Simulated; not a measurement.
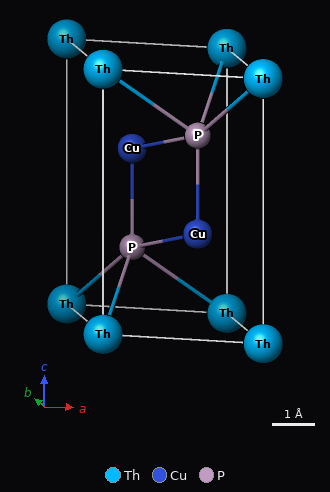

*The structure (ball-and-stick view of the cell of the calculation, seen slightly off an axis).*

# Single-point calculation of ThCu$_{2}$P$_{2}$

System: ThCu$_{2}$P$_{2}$ (5 atoms in the cell).
Method: DFT PBE, scalar-relativistic, plane waves, PAW, no spin polarisation.

The structure derives from an entry of the Crystallography Open Database. Figures and captions count atoms from 1; the log counts them from 0 in places.

The input:
```yaml
crystal:
  lattice:
    - [4.0279998802, 0.0, 0.0]
    - [-2.0139999401, 3.4883502227, 0.0]
    - [0.0, 0.0, 6.4690000347]
  atoms:
    - { symbol: Th, position: [0.0, 0.0, 0.0] }
    - { symbol: Cu, position: [0.3333333333, 0.6666666667, 0.637] }
    - { symbol: Cu, position: [0.6666666667, 0.3333333333, 0.363] }
    - { symbol: P, position: [0.3333333333, 0.6666666667, 0.2645] }
    - { symbol: P, position: [0.6666666667, 0.3333333333, 0.7355] }
basis:
  ecutwfc: 420
  ecutrho_ratio: 4
kpoints:
  mp_grid: { grid: [8, 8, 4] }
hamiltonian:
  xc: pbe
scf:
  occupations: { method: gaussian, width: 0.05 }
output:
  forces: true
  stress: true
  eigenvalues: true
```

Hardware: 8 threads of Arm Neoverse V2, 24 GiB of memory available, shared host.

Run as:
```bash
dft run input.yaml --threads 8 --pin off --max-ram 12288MiB --backend cpu --events-out ev --progress --plain --runs-dir out
```

Log:
```
Engine: dft, aarch64-unknown-linux-gnu
Pseudopotentials: kind: paw
Pseudopotential: Th, paw, valence charge 12, recommended cutoff 420 eV (normal), Th.paw
Pseudopotential: Cu, paw, valence charge 19, recommended cutoff 420 eV (normal), Cu.paw
Pseudopotential: P, paw, valence charge 5, recommended cutoff 420 eV (normal), P.paw
Functional definition: PBE
  parameter kappa = 0.804
  parameter beta = 0.06672455060314922
  exchange = pbe_x(kappa = kappa, mu = beta*pi^2/3)
  correlation = pbe_c(beta = beta)
Crystal: 5 atoms, lattice volume = 90.896 Å³
Basis set: ecut = 420 eV, 1785 PW (Γ), exchange–correlation on 54×54×90 points (8 copies of the dense FFT grid, shifted against one another)
Bands: 36, of which v1, the nominal top of the filled ones, is band 30 counted from 1 (29 counted from 0)
Symmetry: 12 space group operations
Space group: P-3m1 (ITA 164), of the structure as read, at distance tolerance 4.5e-5 Å
k-points: 35 of 256
Non-local potential: Th, projectors of the file, l = 0: 3, l = 1: 2, l = 2: 2, l = 3: 3
Non-local potential: Cu, projectors of the file, l = 0: 3, l = 1: 2, l = 2: 3, l = 3: 1
Non-local potential: P, projectors of the file, l = 0: 2, l = 1: 2, l = 2: 2
PAW form: soft (Blöchl's): semilocal exchange-correlation on the pseudo side does not see the compensation charge
PAW one-centre angular grid: Th, 590 points (default); XC on 64 Gauss nodes
PAW one-centre angular grid: Cu, 590 points (default); XC on 64 Gauss nodes
PAW one-centre angular grid: P, 110 points (default); XC on 64 Gauss nodes
Initial density: superposition of atomic densities (neutral atoms: chi_scale 0, normalization atom), corrected by the library's trained network
Initial wavefunctions: pseudopotential atomic-orbital guess
Functional: x = pbe(κ = 0.804, μ = 0.2195149727645171), c = pbe(β = 0.06672455060314922)
SCF iter   1: F=—  HF=-27999.320123 eV  |F-HF|=—  |Δ(HF+E_count)|=         —  Δρ=1.66e-3  dr2=1.31e-3  ethr=1.77e-3  ⟨swp⟩=6.5  Hψ=5302  notcnv=0
preconditioner: auto → Resta (q_TF=auto, 2.546 Å⁻¹)  ε∞=11.8  [insulator: Δε(μ)=0.206 eV  Ē_g=7.678 eV  σ=0.050 eV  W_gap=1.00  n_scr=22 (ndim 8)  ℏωp=25.2 eV  f_vac=0.013  D(μ)=0.01/eV (n_scr^D=0)  ε∞_Penn≈11.8]
SCF iter   2: F=—  HF=-27999.321461 eV  |F-HF|=—  |Δ(HF+E_count)|=   1.34e-3  Δρ=9.95e-4  dr2=4.27e-4  ethr=2.18e-6  ⟨swp⟩=3.1  Hψ=2903  notcnv=0  defer=4
SCF iter   3: F=—  HF=-27999.321979 eV  |F-HF|=—  |Δ(HF+E_count)|=   5.18e-4  Δρ=1.43e-3  dr2=1.34e-3  ethr=7.12e-7  ⟨swp⟩=2.0  Hψ=2254  notcnv=0  defer=2  recentre
automatic band count: iteration 3 solves 35 bands in place of 36: the levels show a gap, and the empty bands left out lie too high to hold charge; the band table lists the bands solved (type scf.n_extra_bands for more)
SCF iter   4: F=—  HF=-27999.321773 eV  |F-HF|=—  |Δ(HF+E_count)|=   2.06e-4  Δρ=1.76e-4  dr2=3.14e-5  ethr=7.12e-7  ⟨swp⟩=2.1  Hψ=1806  notcnv=0  defer=2
SCF iter   5: F=—  HF=-27999.321791 eV  |F-HF|=—  |Δ(HF+E_count)|=   1.76e-5  Δρ=8.44e-5  dr2=8.90e-6  ethr=5.23e-8  ⟨swp⟩=2.0  Hψ=1764  notcnv=0  defer=2
SCF iter   6: F=—  HF=-27999.321794 eV  |F-HF|=—  |Δ(HF+E_count)|=   3.95e-6  Δρ=4.08e-5  dr2=1.45e-6  ethr=1.48e-8  ⟨swp⟩=2.0  Hψ=1798  notcnv=0  defer=2
SCF iter   7: F=—  HF=-27999.321795 eV  |F-HF|=—  |Δ(HF+E_count)|=   4.14e-7  Δρ=1.29e-5  dr2=1.31e-7  ethr=2.42e-9  ⟨swp⟩=2.0  Hψ=1735  notcnv=0  defer=2
SCF iter   8: F=-27999.321795 eV  HF=-27999.321795 eV  |F-HF|=2.50e-8  |Δ(HF+E_count)|=   1.08e-8  Δρ=8.54e-6  dr2=4.58e-8  ethr=1.67e-10  ⟨swp⟩=7.8  Hψ=4902  notcnv=0
SCF 1 converged in 8 iterations: F = -27999.321795 eV  dr2 = 4.58e-8
  greatest PAW one-centre occupation: 1.000 electrons in one spin orbital (limit 2), on the Cu atom at site 2 (counted from 0), in its partial waves of l = 0
SCF converged after 8 iterations
Free energy (F): -27999.321795 eV
Harris-Foulkes:  -27999.321795 eV  (|F-HF|=2.50e-8)
Internal energy: -27999.321785 eV  (E = F + TS)
E sigma→0 (E₀):  -27999.321790 eV
Entropy (-TS):   -0.000010 eV (-0.002 meV/atom)
Fermi energy:    13.086986 eV
--- Per-component energies (eV) ---
  E_band       = -835.578132
  E_kinetic    = 968.424527
  E_local      = -11742.502129  (includes V_loc(G=0)·N_el)
  E_nonlocal   = 1009.360846
  E_hartree    = 5215.734756
  E_xc         = -692.447342
  E_vxc        = -532.175079  (∫ρ·V_xc dr)
  E_paw        = -16515.914772  (= ΣΔE_a)
  E_vpaw       = -970.129934  (= ΣTr[D̂ρ^β])
  E_aug_tail   = 0.000525  (compensation charges beyond the density's cutoff)
  E_ewald      = -6241.978194
  E_smearing   = -0.000010  (= −TS)
  E_closure    = -0.000000  (closes the sum)
  Σ components = -27999.321795   (vs F -27999.321795, Δ=0.00e0)
--- Forces (eV/Å), atoms counted from 1 ---
  atom   1  Th    -0.00000000     0.00000000     0.00000000
  atom   2  Cu    -0.00000000     0.00000000     0.01021546
  atom   3  Cu     0.00000000    -0.00000000    -0.01021546
  atom   4  P     -0.00000000     0.00000000     0.20917472
  atom   5  P     -0.00000000    -0.00000000    -0.20917472
  max |Σ_I F_I| component: 6.01e-17 eV/Å
--- Stress (GPa, compression-positive) ---
        0.172322       0.000000       0.000000
        0.000000       0.172322      -0.000000
        0.000000      -0.000000       0.499260
  P = ⅓ Tr σ = 0.2813 GPa (2.813 kbar)
--- Band table (eV; the first three rows and the last of 35) ---
  k-point 0: bands = ["-99.7690", "-99.7682", "-57.1902", "-57.1851", "-57.1235", "-57.1235", "-57.1192", "-57.1192", "-26.3085", "-4.7850", "-4.0479", "-4.0479", "1.0958", "3.2878", "7.3772", "8.7638", "8.7638", "8.8652", "8.8652", "9.2769", "9.6935", "9.6935", "10.1052", "10.3246", "10.3246", "11.7128", "11.7128", "12.3125", "12.9897", "12.9897", "14.1585", "14.6162", "14.6422", "14.6422", "15.2856"]
  k-point 1: bands = ["-99.7690", "-99.7681", "-57.1902", "-57.1851", "-57.1235", "-57.1235", "-57.1192", "-57.1192", "-26.3085", "-4.7970", "-4.0478", "-4.0478", "1.3567", "2.8783", "7.6596", "8.6546", "8.6546", "8.9840", "8.9840", "9.2734", "9.7555", "9.7555", "10.0853", "10.2658", "10.2658", "11.7757", "11.7757", "12.0067", "12.7420", "12.7420", "14.0422", "14.5640", "14.6791", "14.6791", "15.2814"]
  k-point 2: bands = ["-99.7690", "-99.7682", "-57.1902", "-57.1851", "-57.1235", "-57.1235", "-57.1192", "-57.1192", "-26.3085", "-4.8088", "-4.0478", "-4.0478", "1.9475", "2.1572", "7.9635", "8.5959", "8.5959", "9.0553", "9.0553", "9.2009", "9.8245", "9.8245", "10.1100", "10.1985", "10.1985", "11.7278", "11.8736", "11.8736", "12.4873", "12.4873", "13.9785", "14.4400", "14.6697", "14.6697", "15.2966"]
  k-point 34: bands = ["-99.7686", "-99.7685", "-57.1881", "-57.1874", "-57.1241", "-57.1217", "-57.1209", "-57.1187", "-26.2659", "-4.8233", "-4.5656", "-4.4503", "2.5372", "2.9804", "7.7711", "8.1193", "8.7324", "9.0755", "9.1008", "9.5779", "9.7121", "9.8397", "10.0414", "10.0431", "10.1320", "10.4373", "10.4796", "11.2002", "11.6575", "11.8016", "13.8905", "14.4014", "14.6416", "15.1148", "15.3330"]
```

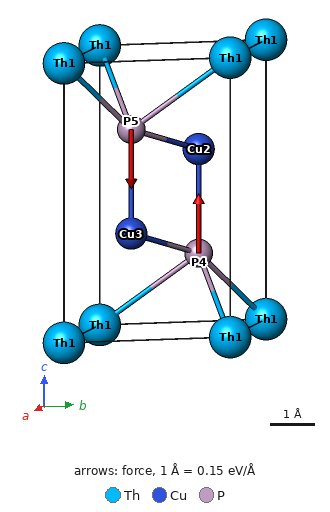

*Forces on the atoms as red arrows (ball-and-stick view of the cell of the calculation, seen slightly off an axis; atoms are numbered from 1 in the order of the input); the smallest are left out.*

The largest act on P4, P5 (0.21 eV/Å). The geometry is not a stationary point of this energy.

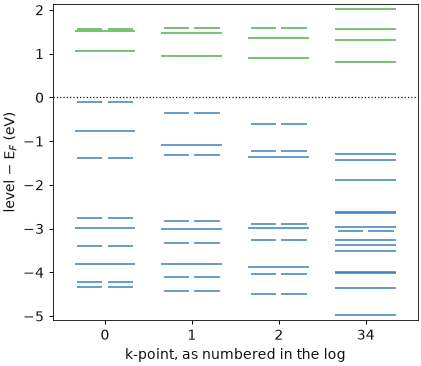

*Kohn–Sham levels near the Fermi level (dotted) at the few k-points that the log prints; levels within 0.02 eV of each other stand side by side.*

Among these points the highest filled and lowest empty levels are 0.90 eV apart; the gap on the full mesh, 0.20 eV, has an edge at a point that isn't printed.

Results in brief:

```json
{"quantity": "outcome", "value": "converged"}
{"quantity": "space group (tolerance 0.01 Å)", "value": "P-3m1 (164)"}
{"quantity": "electrons treated", "value": "60"}
{"quantity": "free energy", "value": "−27999.3218 eV"}
{"quantity": "Fermi energy", "value": "13.087 eV"}
{"quantity": "gap on the k-point mesh", "value": "0.20 eV"}
{"quantity": "pressure", "value": "0.28 GPa"}
{"quantity": "largest force (length of the vector)", "value": "0.209 eV/Å"}
{"quantity": "wall time", "value": "1.1 s (CPU time 6.6 s)"}
{"quantity": "peak memory", "value": "0.54 GiB"}
```

Spin–orbit coupling is left out, which matters for Th.
